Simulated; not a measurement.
# Thermal expansion of HfN

HfN, cubic, space group Fm3̄m (No. 225), a = 4.502 Å. Computed with PBEsol phonons from the program in the quasi-harmonic approximation.

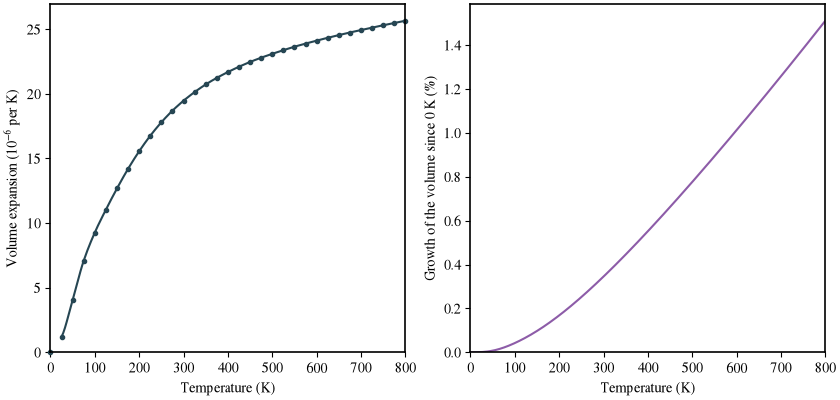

At 300 K the volume grows by 19.5 × 10⁻⁶ per kelvin, which is 6.5 × 10⁻⁶ for a length. From 0 to 800 K the volume grows by 1.51 % in all. These are quasi-harmonic values: phonons at several volumes, no other anharmonic effects.

Measured cost: 4.6 min on 8 threads of Arm Neoverse V1, shared host (DFPT phonons, PBEsol, HfN, 2 atoms, k-mesh 16×16×16, cutoff 420 eV, q-mesh 4×4×4).
